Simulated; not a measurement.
# V_N (site 1) in Be3N2 (P6_3/mmc), charge +3, part 2 of 2

One charge state (+3) of a vacancy in Be3N2 (P6_3/mmc), run in a cell of 120 host atoms with 1 N taken out.

Plane-wave PAW DFT, PBEsol; relaxation and single points of a defect supercell at fixed charge in a uniform background.

So far: Set-up; Relaxation, PBEsol.

### 3. Single point

Level of this step: plane-wave PAW DFT, PBEsol; single point of a charged defect supercell on the structure relaxed with PBEsol.

The relaxed structure is kept and the sampling changed to a 2×2×2 shifted mesh. This run also reports how far each state near the gap is spread.

The sampling is now a 2×2×2 shifted mesh.

qp3.point/input.yaml

```yaml
crystal:
  checkpoint: "../qp3.relax.run"
  host: checkpoint
total_charge: 3
basis:
  ecutwfc: 420
  xc_grid: 2
hamiltonian:
  xc: pbesol
kpoints:
  mp_grid: { grid: [2, 2, 2], shift: [0.5, 0.5, 0.5] }
scf:
  occupations: { method: fermi_dirac, width: 0.01 }
  max_iter: 100
output:
  forces: true
  eigenvalues: true
  charged_corrections:
    epsilon: [4.54, 4.54, 5.47]
    static_epsilon: [11.71, 11.71, 32.82]
    defect_position: [0.5, 0.5, 0.5]
  eigenstates: { localisation: true }
  populations: true
  band_densities: [{ bands: [v1, v1] }, { bands: [c1, c1] }]
  write_density: true
  write_potential: true
  volumetric_format: npy
checkpoint:
  read: "../qp3.relax.run"
  write: "../qp3.point.run"
  compress: false
  write_wavefunctions: false
  write_every: 100000
```

On the command line:

```sh
$ dft run input.yaml --threads 4 --pin off --max-ram 7536MiB --backend cpu --events-out ev --progress --plain --runs-dir out
```

Numbers of over 12 decimals in the logs are rounded to 6 here.

The program printed:

```text
[...]
crystal.checkpoint: the structure is that of <dir>, a `relax` run, at its step 7: its result, under pbesol at a charge of 3 e; 119 atoms read, 0 with a starting moment; crystal.structure_sha256 for this input is
[...]
Crystal: 119 atoms, lattice volume = 812.349 Å³
Basis set: ecut = 420 eV, 15933 PW (Γ), exchange–correlation on 144×144×144 points (8 copies of the dense FFT grid, shifted against one another)
Bands: 307, of which v1, the nominal top of the filled ones, is band 188 counted from 1 (187 counted from 0)
Symmetry: 1 space group operations
[...]
k-points: 4 of 8 (time reversal used)
[...]
SCF iter   6: F=-24450.799724 eV  HF=-24450.799724 eV  |F-HF|=6.37e-10  |Δ(HF+E_count)|=  1.82e-11  Δρ=4.21e-7  dr2=1.72e-9  ethr=4.12e-12  ⟨swp⟩=23.2  Hψ=9536  notcnv=0
SCF 1 converged in 6 iterations: F = -24450.799724 eV  dr2 = 1.72e-9
[...]
SCF converged after 6 iterations
Free energy (F): -24450.799724 eV
[...]
Internal energy: -24450.799724 eV  (E = F + TS)
E sigma→0 (E₀):  -24450.799724 eV
Fermi energy:    8.503609 eV
[...]
--- Forces (eV/Å), atoms counted from 1 ---
  atom   1  Be    -0.00201680    -0.00895128    -0.00292429
  atom   2  Be     0.00040383    -0.00738742    -0.00531563
  [... 3 atoms left out ...]
  atom   6  Be     0.00161565     0.00571951     0.01452006
  [... 16 atoms left out ...]
  atom  23  N     -0.00437795    -0.00176038    -0.00812210
  atom  24  N      0.00538400    -0.00069817    -0.00763967
  [... 17 atoms left out ...]
  atom  42  Be     0.00023772    -0.00797309    -0.00732726
  [... 27 atoms left out ...]
  atom  70  Be    -0.00216216    -0.00229132    -0.00926424
  [... 23 atoms left out ...]
  atom  94  Be     0.00269622     0.00572653     0.01037393
  atom  95  Be    -0.00433621     0.00435387     0.00477075
  [... 5 atoms left out ...]
  atom 101  Be     0.00150386    -0.00600528    -0.01323238
  [... 1 atom left out ...]
  atom 103  Be     0.00063900    -0.00222539    -0.00864833
  [... 2 atoms left out ...]
  atom 106  Be    -0.00355833    -0.00250600     0.00544628
  [... 13 atoms left out ...]
  max |Σ_I F_I| component: 5.58e-7 eV/Å
[...]
F Makov-Payne    = n/a  (the rows are of the electrons' constant alone; dft place-levels tells what screens the charge)
[...]
--- Band table (eV) ---
[...]
[... further k-points left out ...]
--- Löwdin populations: 119 sites ---
  site symbol       q [e]
     0     Be      0.5174
     1     Be      0.5168
  [... 3 atoms left out ...]
     5     Be      0.5267
  [... 16 atoms left out ...]
    22      N      6.7725
    23      N      6.7726
  [... 17 atoms left out ...]
    41     Be      0.5268
  [... 27 atoms left out ...]
    69     Be      0.5268
  [... 23 atoms left out ...]
    93     Be      0.5268
    94     Be      0.5267
  [... 5 atoms left out ...]
   100     Be      0.5267
  [... 1 atom left out ...]
   102     Be      0.5291
  [... 2 atoms left out ...]
   105     Be      0.5290
  [... 13 atoms left out ...]
  spilling = 0.048819 (of n_electrons = 376.000000)
--- Band densities, each state counted as filled ---
  window                                       electrons  max residual (eV)  cut levels
  bands: [v1, v1]                               2.000000             1.6e-9           0
  bands: [c1, c1]                               2.000000             1.2e-5           0
```

Run time: 2 min. Hardware: 4 threads of Arm Neoverse V1, shared host; peak memory 4.6 GiB; 7.8 min of CPU time.

Under PBEsol at a 2×2×2 shifted mesh the largest force component on this structure is 0.03 eV/Å.

States next to the filling edge at the first k-point, on the run's own zero (eigenstates.tsv). The participation number counts the atoms that a state is spread over, of 119; bands count from 0.

| spin | band | energy (eV) | occupation | participation | largest share on | share |
| --- | --- | --- | --- | --- | --- | --- |
| both | 182 | 7.068 | 2.00 | 55.8 | N26 | 0.03 |
| both | 183 | 7.167 | 2.00 | 49.1 | N26 | 0.04 |
| both | 184 | 7.198 | 2.00 | 62.2 | N59 | 0.03 |
| both | 185 | 7.240 | 2.00 | 56.1 | N26 | 0.04 |
| both | 186 | 7.272 | 2.00 | 52.9 | N88 | 0.03 |
| both | 187 | 7.542 | 2.00 | 58.2 | N28 | 0.03 |
| both | 188 | 9.440 | 0.00 | 20.6 | Be42 | 0.08 |
| both | 189 | 11.744 | 0.00 | 47.0 | Be101 | 0.07 |
| both | 190 | 12.117 | 0.00 | 32.1 | Be95 | 0.08 |
| both | 191 | 12.212 | 0.00 | 99.0 | Be16 | 0.02 |
| both | 192 | 12.224 | 0.00 | 85.5 | Be108 | 0.02 |

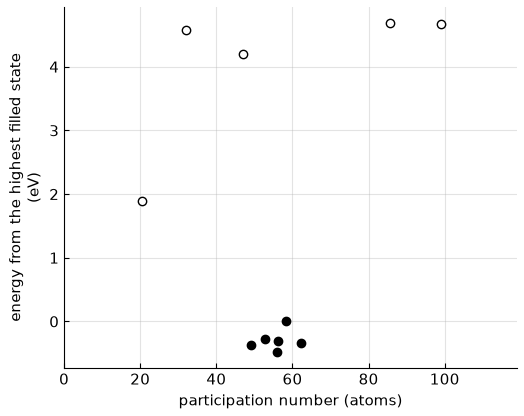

States next to the filling edge at the first k-point: energy against spread. Filled marks are occupied, open marks empty.

Under PBEsol at the first k-point of a 2×2×2 shifted mesh, the highest filled state is spread over 58 of 119 atoms, and the lowest empty one, 1.90 eV above it, is spread over 21 of 119 atoms.

Löwdin populations of the atoms near the centre, and their excess over far atoms of the same element, which can also hold differences between inequivalent host sites (the log counts sites from 0):

| atom | distance from the centre (Å) | electrons | excess |
| --- | --- | --- | --- |
| Be6 | 2.17 | 0.527 | 0.010 |
| Be70 | 2.17 | 0.527 | 0.010 |
| Be42 | 2.17 | 0.527 | 0.010 |
| Be95 | 2.17 | 0.527 | 0.010 |
| Be94 | 2.17 | 0.527 | 0.010 |
| Be101 | 2.17 | 0.527 | 0.010 |
| Be103 | 2.48 | 0.529 | 0.012 |
| Be106 | 2.49 | 0.529 | 0.012 |

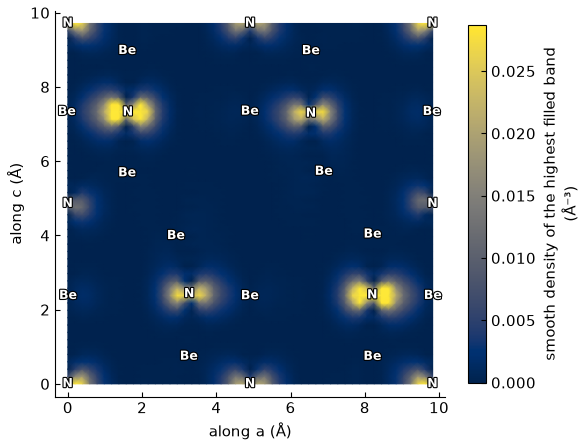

Smooth density of the highest filled band in the ac plane at fractional y = 0.500, through the centre, with atoms of Be and N within 0.45 Å of it.

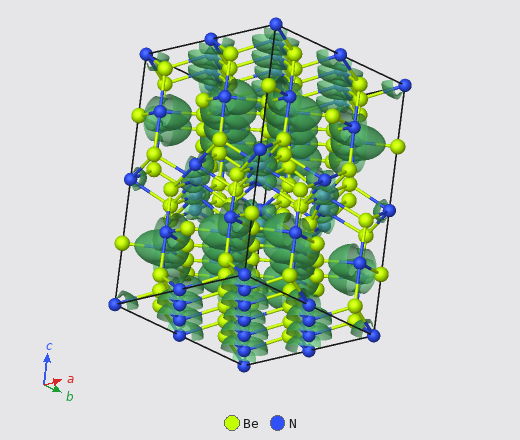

Surface of smooth density of the highest filled band = 0.005 Å⁻³, which holds about 70 % of the integral of its size.

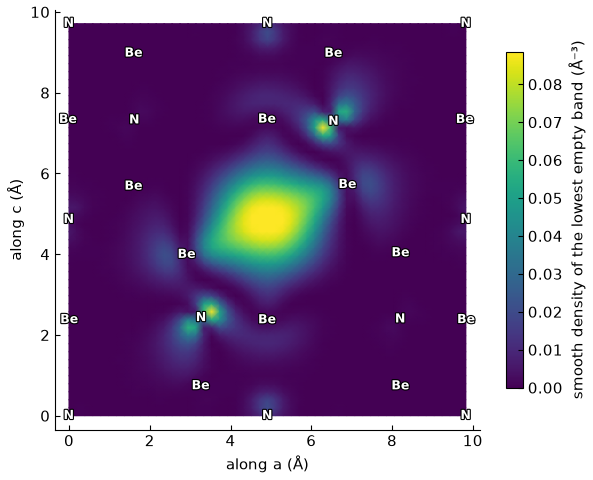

Smooth density of the lowest empty band in the ac plane at fractional y = 0.500, through the centre, with atoms of Be and N within 0.45 Å of it.

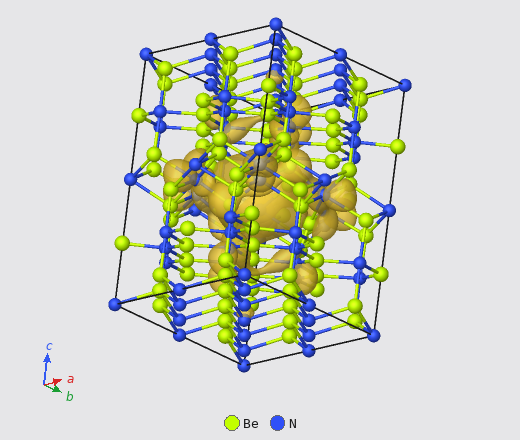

Surface of smooth density of the lowest empty band = 0.0087 Å⁻³, which holds about 70 % of the integral of its size.

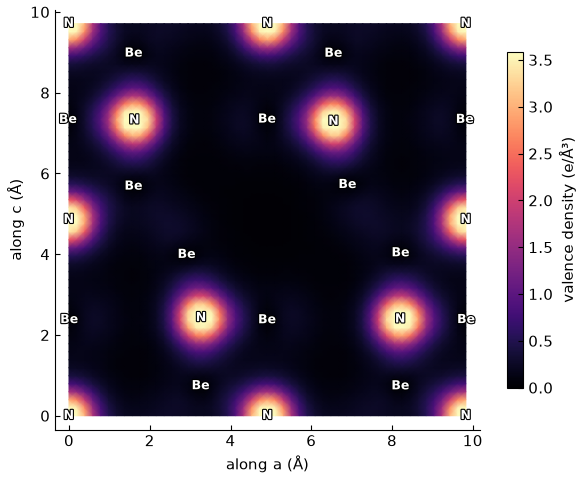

Valence density in the ac plane at fractional y = 0.500, through the centre, with atoms of Be and N within 0.45 Å of it. It is the smooth field of the valence electrons, not physical close to the nuclei.

From the caveats of place-levels on the PBEsol run of this state at a 2×2×2 shifted mesh, each cut to its opening words:

- charge +3: it parts from the run at its places by a charge that spreads by about 1.9 Å along one vector (1.5 Å or more is wide), by its potential at epsilon [4.54, 4.54, [...]
- charge +3: its alignment with the host at atomic sites is doubtful: the mean over the far sites moves by +0.0844 eV from their farther parts to their nearer, more than [...]

### 4. Summary of results

| Property | Result |
| --- | --- |
| charge | +3 |
| total moment | none, the run has no spin polarisation |
| energy gained in the first finished relaxation of this state as set up | 5.32 eV, from the randomly displaced start |
| largest displacement from the ideal sites | 0.37 Å |
| atoms nearest to the centre | Be 2.17, Be 2.17, Be 2.17, Be 2.17, Be 2.17, Be 2.17 Å |
| highest filled state at the first k-point | spread over 58 of 119 atoms |
| lowest empty state at the first k-point | 1.90 eV above it, spread over 21 of 119 atoms |

**Reading.** At charge +3 the cell relaxes by 5.32 eV from its start (a figure that depends in part on that start) in its first finished relaxation; after the last one (PBEsol) atoms stand up to 0.37 Å from the ideal sites; at the first k-point the highest filled state is spread over 58 of 119 atoms and the lowest empty one lies 1.90 eV above it. place-levels (PBEsol) holds charge +3 at 0 μB, and puts (+3/+2) at 0.46 eV (no change of the lowest state) above the valence top, with a gap of 3.25 eV. The energy fell by 5.318 eV from the randomly displaced start; against the sites as typed, Be95 ends farthest off, by 0.37 Å, once the mean shift is taken out. Against a neutral run at the same places, place-levels reads the difference in charge as wide (1.86 Å where it is widest against the cell, wide from 1.47 Å); the carrier so read can be that of either run. What this leaves open: PBEsol makes the gap too small and tends to spread out bound carriers.

[Logs are printed without paths, hosts, clocks, repeated set-up lines and the standing remarks that a program may print on its own settings, such as how far it seeks lower states.]

[Hosts, paths, dates, database ids (printed as entryN), source tags and the programs' standing remarks are cut or masked in the printed files.]

[A defect's name tells the site on which it was built; relaxed atoms can leave that site.]

[For some hosts the program warned that the k-mesh of the response run may be too coarse for force constants and the static dielectric constant; such warnings are not shown here.]
